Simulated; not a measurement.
## Single-point calculation, with input and output: KSrCO₃F

System: KSrCO₃F (7 atoms in the cell).
Method: DFT PBE, scalar-relativistic, plane waves, PAW, no spin polarisation.

The structure derives from an entry of the Crystallography Open Database. Figures and captions count atoms from 1; the log counts them from 0 in places.

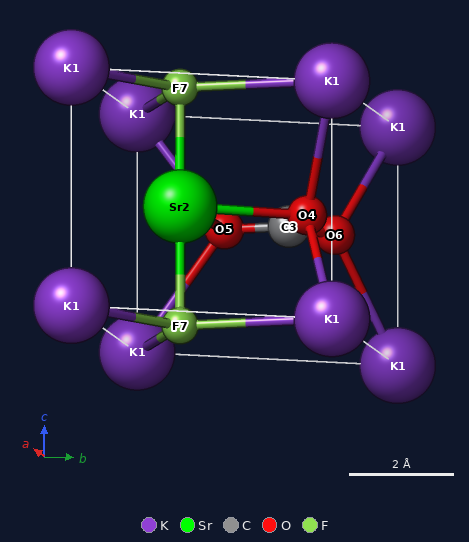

**Figure 1.** The structure (ball-and-stick view of the cell of the calculation, seen at an oblique angle; atoms are numbered from 1 in the order of the input).

## The input
```yaml
crystal:
  lattice:
    - [5.2598, 0.0, 0.0]
    - [-2.6299, 4.5551204188, 0.0]
    - [0.0, 0.0, 4.6956]
  atoms:
    - { symbol: K, position: [0.0, 0.0, 0.0] }
    - { symbol: Sr, position: [0.6666666667, 0.3333333333, 0.5] }
    - { symbol: C, position: [0.3333333333, 0.6666666667, 0.5] }
    - { symbol: O, position: [0.6167666667, 0.8083833333, 0.5] }
    - { symbol: O, position: [0.1916166667, 0.3832333333, 0.5] }
    - { symbol: O, position: [0.1916166667, 0.8083833333, 0.5] }
    - { symbol: F, position: [0.6666666667, 0.3333333333, 0.0] }
basis:
  ecutwfc: 420
  fft_grid_basis: typed
kpoints:
  mp_grid: { grid: [6, 6, 6] }
hamiltonian:
  xc: pbe
  pseudopotentials: { kind: paw }
scf:
  occupations: { method: gaussian, width: 0.05 }
output:
  forces: true
  stress: true
  eigenvalues: true
  bader: true
  write_density: true
  volumetric_format: npy
  elf: true
```

Launch command:
```bash
dft run input.yaml --threads 2 --pin off --max-ram 4096MiB --backend cpu --events-out ev --progress --plain --runs-dir out
```

## Log
```
Engine: dft, aarch64-unknown-linux-gnu
Pseudopotentials: kind: paw
Pseudopotential: K, paw, valence charge 9, recommended cutoff 420 eV (normal), K.paw
Pseudopotential: Sr, paw, valence charge 10, recommended cutoff 420 eV (normal), Sr.paw
Pseudopotential: C, paw, valence charge 4, recommended cutoff 420 eV (normal), C.paw
Pseudopotential: O, paw, valence charge 6, recommended cutoff 420 eV (normal), O.paw
Pseudopotential: F, paw, valence charge 7, recommended cutoff 420 eV (normal), F.paw
Functional definition: PBE
  parameter kappa = 0.804
  parameter beta = 0.06672455060314922
  exchange = pbe_x(kappa = kappa, mu = beta*pi^2/3)
  correlation = pbe_c(beta = beta)
Crystal: 7 atoms, lattice volume = 112.502 Å³
Basis set: ecut = 420 eV, 2169 PW (Γ), exchange–correlation on 72×72×64 points (8 copies of the dense FFT grid, shifted against one another)
Bands: 31, of which v1, the nominal top of the filled ones, is band 24 counted from 1 (23 counted from 0)
Symmetry: 12 space group operations
Space group: P-6m2 (ITA 187), of the structure as read, at distance tolerance 4.8e-5 Å
k-points: 28 of 216 (time reversal used)
Non-local potential: K, projectors of the file, l = 0: 3, l = 1: 2, l = 2: 2
Non-local potential: Sr, projectors of the file, l = 0: 3, l = 1: 2, l = 2: 2
Non-local potential: C, projectors of the file, l = 0: 2, l = 1: 2, l = 2: 1
Non-local potential: O, projectors of the file, l = 0: 2, l = 1: 2, l = 2: 1
Non-local potential: F, projectors of the file, l = 0: 2, l = 1: 2, l = 2: 1
PAW form: soft (Blöchl's): semilocal exchange-correlation on the pseudo side does not see the compensation charge
PAW one-centre angular grid: K, 110 points (default); XC on 64 Gauss nodes
PAW one-centre angular grid: Sr, 110 points (default); XC on 64 Gauss nodes
PAW one-centre angular grid: C, 110 points (default); XC on 64 Gauss nodes
PAW one-centre angular grid: O, 110 points (default); XC on 64 Gauss nodes
PAW one-centre angular grid: F, 110 points (default); XC on 64 Gauss nodes
Initial density: superposition of atomic densities (neutral atoms: chi_scale 0, normalization atom), corrected by the library's trained network
Initial wavefunctions: pseudopotential atomic-orbital guess
Functional: x = pbe(κ = 0.804, μ = 0.2195149727645171), c = pbe(β = 0.06672455060314922)
SCF iter   1: F=—  HF=-7850.423875 eV  |F-HF|=—  |Δ(HF+E_count)|=         —  Δρ=1.72e-3  dr2=3.46e-3  ethr=1.77e-3  ⟨swp⟩=8.6  Hψ=5063  notcnv=0  defer=2
preconditioner: auto → Resta (q_TF=auto, 2.367 Å⁻¹)  ε∞=3.0  [insulator: Δε(μ)=4.207 eV  Ē_g=16.317 eV  σ=0.050 eV  W_gap=1.00  n_scr=20 (ndim 8)  ℏωp=23.2 eV  f_vac=0.123  D(μ)=0.00/eV (n_scr^D=0)  ε∞_Penn≈3.0]
SCF iter   2: F=—  HF=-7850.426129 eV  |F-HF|=—  |Δ(HF+E_count)|=   2.25e-3  Δρ=1.01e-3  dr2=1.11e-3  ethr=7.21e-6  ⟨swp⟩=2.4  Hψ=1825  notcnv=0  defer=13
SCF iter   3: F=—  HF=-7850.426739 eV  |F-HF|=—  |Δ(HF+E_count)|=   6.11e-4  Δρ=4.43e-4  dr2=4.17e-4  ethr=2.31e-6  ⟨swp⟩=2.0  Hψ=1187  notcnv=0  defer=13
SCF iter   4: F=—  HF=-7850.427182 eV  |F-HF|=—  |Δ(HF+E_count)|=   4.43e-4  Δρ=2.92e-4  dr2=9.50e-5  ethr=8.68e-7  ⟨swp⟩=2.1  Hψ=1173  notcnv=0  defer=13
SCF iter   5: F=—  HF=-7850.427557 eV  |F-HF|=—  |Δ(HF+E_count)|=   3.75e-4  Δρ=1.31e-4  dr2=1.76e-5  ethr=1.98e-7  ⟨swp⟩=2.0  Hψ=1283  notcnv=0  defer=13
SCF iter   6: F=—  HF=-7850.427557 eV  |F-HF|=—  |Δ(HF+E_count)|=   3.36e-7  Δρ=3.32e-5  dr2=1.18e-6  ethr=3.68e-8  ⟨swp⟩=2.0  Hψ=1226  notcnv=0  defer=13
SCF iter   7: F=—  HF=-7850.427557 eV  |F-HF|=—  |Δ(HF+E_count)|=   3.77e-7  Δρ=1.03e-5  dr2=1.40e-7  ethr=2.46e-9  ⟨swp⟩=2.0  Hψ=1123  notcnv=0  defer=13
SCF iter   8: F=-7850.427557 eV  HF=-7850.427557 eV  |F-HF|=1.59e-9  |Δ(HF+E_count)|=   3.66e-9  Δρ=1.34e-6  dr2=2.04e-9  ethr=2.08e-10  ⟨swp⟩=10.5  Hψ=4538  notcnv=0
SCF 1 converged in 8 iterations: F = -7850.427557 eV  dr2 = 2.04e-9
  greatest PAW one-centre occupation: 0.987 electrons in one spin orbital (limit 2), on the K atom at site 0 (counted from 0), in its partial waves of l = 0
SCF converged after 8 iterations
Free energy (F): -7850.427557 eV
Harris-Foulkes:  -7850.427557 eV  (|F-HF|=1.59e-9)
Internal energy: -7850.427557 eV  (E = F + TS)
E sigma→0 (E₀):  -7850.427557 eV
Fermi energy:    6.075103 eV
--- Per-component energies (eV) ---
  E_band       = -324.571669
  E_kinetic    = 1328.386126
  E_local      = -3425.727938  (includes V_loc(G=0)·N_el)
  E_nonlocal   = 459.806499
  E_hartree    = 1168.611947
  E_xc         = -659.851881
  E_vxc        = -773.804014  (∫ρ·V_xc dr)
  E_paw        = -4251.333789  (= ΣΔE_a)
  E_vpaw       = -250.465827  (= ΣTr[D̂ρ^β])
  E_aug_tail   = 0.009489  (compensation charges beyond the density's cutoff)
  E_ewald      = -2470.328010
  E_smearing   = -0.000000  (= −TS)
  E_closure    = -0.000000  (closes the sum)
  Σ components = -7850.427557   (vs F -7850.427557, Δ=0.00e0)
--- Forces (eV/Å), atoms counted from 1 ---
  atom   1  K      0.00000000    -0.00000000     0.00000000
  atom   2  Sr    -0.00000000     0.00000000     0.00000000
  atom   3  C      0.00000000     0.00000000     0.00000000
  atom   4  O      0.35932992     0.20745923     0.00000000
  atom   5  O      0.00000000    -0.41491845     0.00000000
  atom   6  O     -0.35932992     0.20745923     0.00000000
  atom   7  F      0.00000000    -0.00000000     0.00000000
  max |Σ_I F_I| component: 1.34e-16 eV/Å
--- Stress (GPa, compression-positive) ---
        2.731658       0.000000       0.000000
        0.000000       2.731658       0.000000
        0.000000       0.000000       1.773016
  P = ⅓ Tr σ = 2.4121 GPa (24.121 kbar)
--- Band table (eV; the first three rows and the last of 28) ---
  k-point 0: bands = ["-28.1372", "-24.4196", "-17.6218", "-17.2999", "-14.4229", "-14.4229", "-10.4498", "-10.3029", "-10.3029", "-7.9326", "-7.9326", "-7.8624", "-3.7019", "-1.4255", "-1.4221", "-1.4221", "1.2430", "1.2430", "1.6791", "2.5852", "2.5852", "2.6482", "2.6482", "3.9740", "8.1733", "9.8500", "10.8553", "10.8553", "12.0694", "12.0694", "12.3335"]
  k-point 1: bands = ["-28.1340", "-24.4191", "-17.6227", "-17.3572", "-14.4217", "-14.4217", "-10.2988", "-10.2988", "-10.2858", "-7.9368", "-7.9368", "-7.8840", "-3.6516", "-1.4749", "-1.4324", "-1.4324", "1.2047", "1.2047", "1.3444", "2.5938", "2.5938", "2.6464", "2.6464", "3.9743", "8.4779", "9.7581", "10.8989", "10.8989", "12.0708", "12.0708", "12.4364"]
  k-point 2: bands = ["-28.1275", "-24.4179", "-17.6245", "-17.4673", "-14.4193", "-14.4193", "-10.2906", "-10.2906", "-9.9480", "-7.9453", "-7.9453", "-7.9270", "-3.5496", "-1.5731", "-1.4524", "-1.4524", "0.7055", "1.1297", "1.1297", "2.6107", "2.6107", "2.6433", "2.6433", "3.9758", "9.1004", "9.7411", "11.0276", "11.0276", "11.9366", "11.9366", "12.2518"]
  k-point 27: bands = ["-28.1199", "-24.4159", "-17.6576", "-17.5251", "-14.6117", "-14.3996", "-10.1143", "-10.0261", "-9.7677", "-7.9717", "-7.9359", "-7.8831", "-2.9098", "-2.0047", "-1.5802", "-1.3507", "0.3853", "0.9361", "1.1922", "1.6457", "2.2633", "2.4221", "2.6172", "3.3592", "9.9821", "11.3022", "11.5051", "11.9907", "12.2634", "12.4200", "12.8864"]
--- Bader charges: 7 sites ---
  site symbol  charge [e]  shift [e]
     0      K      0.8818     0.0000
     1     Sr      1.6358     0.0001
     2      C      2.1771     0.0106
     3      O     -1.2823     0.0035
     4      O     -1.2822     0.0035
     5      O     -1.2825     0.0036
     6      F     -0.8476     0.0001
  estimated error of the sums over rays = 2.0e-4 e
```

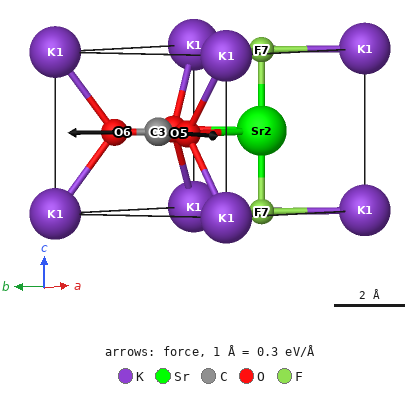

**Figure 2.** Forces on the atoms as black arrows (ball-and-stick view of the cell of the calculation, seen at an oblique angle; atoms are numbered from 1 in the order of the input). The largest act on all 3 O atoms (0.41 eV/Å). The geometry is not a stationary point of this energy.

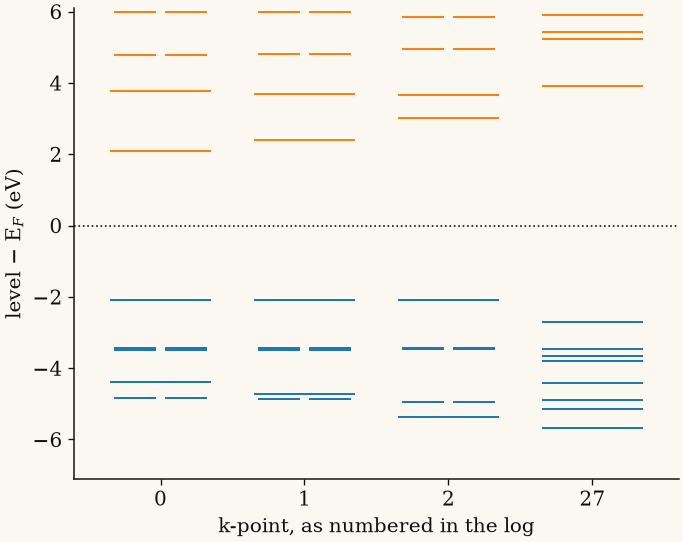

**Figure 3.** Kohn–Sham levels near the Fermi level (dotted) at the few k-points that the log prints; levels within 0.02 eV of each other stand side by side. Among these points the highest filled and lowest empty levels are 4.20 eV apart, which is the gap on the mesh.

## Summary

| quantity | value |
| --- | --- |
| outcome | converged |
| space group (tolerance 0.01 Å) | P-6m2 (187) |
| electrons treated | 48 |
| free energy | −7850.4276 eV |
| Fermi energy | 6.075 eV |
| gap on the k-point mesh | 4.20 eV |
| pressure | 2.41 GPa |
| largest force (length of the vector) | 0.415 eV/Å |
| hardware | 2 threads of Arm Neoverse N1, 98 GiB of memory available, shared host |
| wall time | 53 s (CPU time 1.7 min) |
| peak memory | 0.39 GiB |
